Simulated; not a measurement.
**PrClO: density, localisation and related maps**

```yaml
crystal:
  lattice:
    - [4.03744, 0.00000, 0.00000]
    - [0.00000, 4.03744, 0.00000]
    - [0.00000, 0.00000, 6.70468]
  atoms:
    - { symbol: Pr, position: [0.00000, 0.50000, 0.17930] }
    - { symbol: Pr, position: [0.50000, 0.00000, 0.82070] }
    - { symbol: Cl, position: [0.00000, 0.50000, 0.62621] }
    - { symbol: Cl, position: [0.50000, 0.00000, 0.37379] }
    - { symbol: O, position: [0.50000, 0.50000, 0.00000] }
    - { symbol: O, position: [0.00000, 0.00000, 0.00000] }
```

Space group P4/nmm; a generated structure, not necessarily the stable one; changed on purpose from its base cell (volume × 0.94, shape and atoms relaxed); computed pressure about 5 GPa in this cell; computed without spin polarisation; no Hubbard U on the f states and no spin–orbit coupling.

The calculation used DFT PBE, scalar-relativistic, plane waves, PAW; 4f electrons in the core of a trivalent norm-conserving potential.

Core electrons are replaced by pseudopotentials, and the valence fields are smoothed inside the atomic spheres.

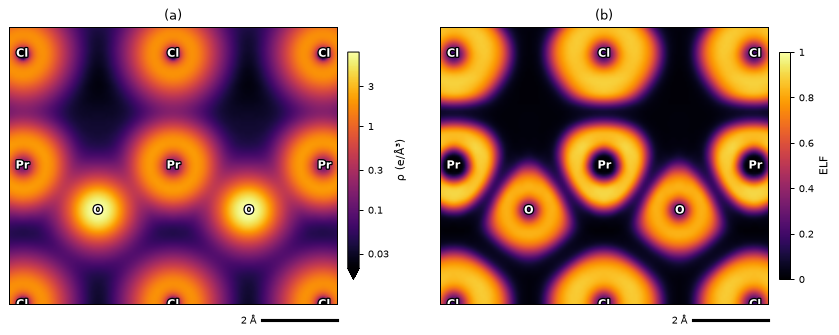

Figure 1. (a) valence charge density (pseudo); (b) ELF on the (010) plane of the conventional cell.

> What do the fields say about this system?

- The plane passes through Pr, Cl and O nuclei.
- Pr–O (2.35 Å): the density is about 0.47 e/Å³ at the midpoint; the ELF peaks at about 0.85 in the valence shell of O, 0.6 Å from its nucleus, and drops to about 0.20 between the two atoms; no localised pair shows between them.
- Pr–Cl (3.00 Å): the density is about 0.18 e/Å³ at the midpoint; the ELF is about 0.10 at the midpoint; no localised pair shows between them.
- Between the atoms the lowest density in this plane is 0.02 e/Å³.
- The features right at Pr lie inside the core regions, where the map follows smoothed inner orbitals and isn't to be read closely.

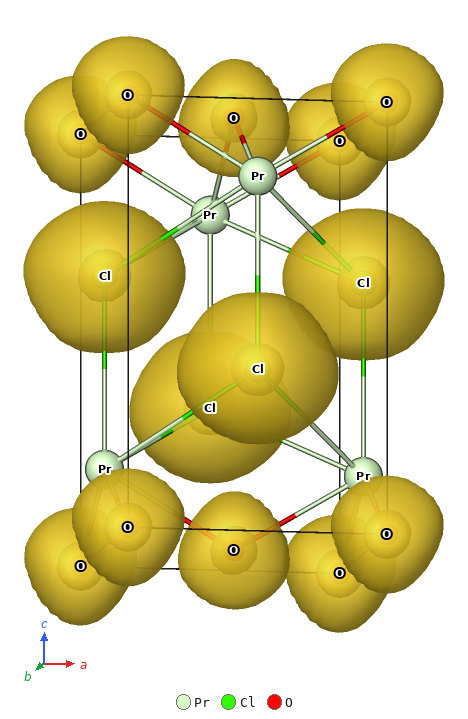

Figure 2. Isosurface of the electron localisation function at 0.7 (yellow), seen at an oblique angle. Only the valence region is drawn (cores and ρ < 0.01 e/Å³ removed). Sticks mark near contacts.

> Describe the localisation domains.

The surface consists of two regions wrapped around Cl (the valence shell of each) and two regions wrapped around O (the valence shell of each), counted in one cell of 6 atoms. Any copies at cell faces, edges or corners count once.

> Metal or insulator at this level of theory?

It is gapped, with a Kohn–Sham gap of 4.5 eV on the k-point mesh (the band edges may lie off the mesh, which would make the gap smaller).

Run time: the PBE fixed-volume relaxation behind this (6 atoms in its input) took 51 s (wall time) on one thread of Arm Neoverse V2, with a peak memory of 0.47 GiB. Command: `dft run input.yaml --threads 1 --pin off --max-ram 2816MiB --backend cpu --events-out ev --progress --plain --runs-dir out`. The host was shared, and the program was a development build.
